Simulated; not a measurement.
Li$_{2}$Pd

```cif
data_structure
_symmetry_space_group_name_H-M 'P 1'
_symmetry_Int_Tables_number 1
_cell_length_a 4.2042
_cell_length_b 7.2761
_cell_length_c 2.5400
_cell_angle_alpha 90.000
_cell_angle_beta 94.693
_cell_angle_gamma 90.000
_cell_volume 77.44
loop_
_atom_site_label
_atom_site_type_symbol
_atom_site_fract_x
_atom_site_fract_y
_atom_site_fract_z
_atom_site_occupancy
Li1 Li 0.00000 0.33333 0.50000 1
Li2 Li 0.50000 0.83333 0.50000 1
Li3 Li 0.50000 0.16667 0.50000 1
Li4 Li 0.00000 0.66667 0.50000 1
Pd1 Pd 0.00000 0.00000 0.00000 1
Pd2 Pd 0.50000 0.50000 0.00000 1
```

Space group C2/m; changed on purpose from its base cell (engineering shear strain xz -0.0800, normal strain along z -0.0467); computed pressure about 5 GPa in this cell.

The calculation used an electronic-structure code, DFT PBEsol, scalar-relativistic, plane waves, PAW.

Question: Predict the valence pseudo-density and electron localisation function between the atoms.

Answer: Li–Li (2.43 Å): the density is about 0.07 e/Å³ at the midpoint; the ELF is about 0.15 at the midpoint (no localised pair shows between them).
Li–Pd (2.66 Å): ρ is about 0.23 e/Å³ halfway; the ELF is about 0.30 at the midpoint (no shared electron pair shows on this line).

Question: Metal or insulator at this level of theory?

Answer: It is metallic or semimetallic at this level of theory: no gap opens.

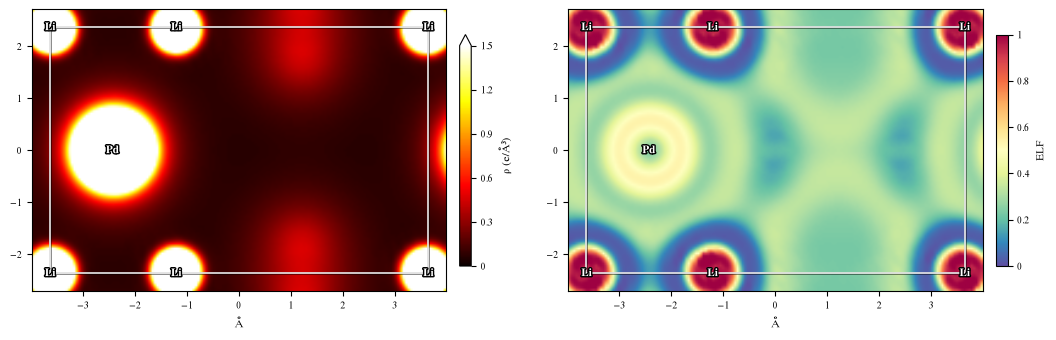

Computed valence pseudo-density and electron localisation function on the (101̄) plane of the conventional cell, in this order. 

The PBEsol single point behind this (3 atoms in its input) took 52 s of wall time on one thread of Arm Neoverse N1, with a peak memory of 0.61 GiB. Command: `dft run input.yaml --threads 1 --pin off --max-ram 2048MiB --backend cpu --events-out ev --progress --plain --runs-dir out`. The host was shared with other jobs. The program was a development build.
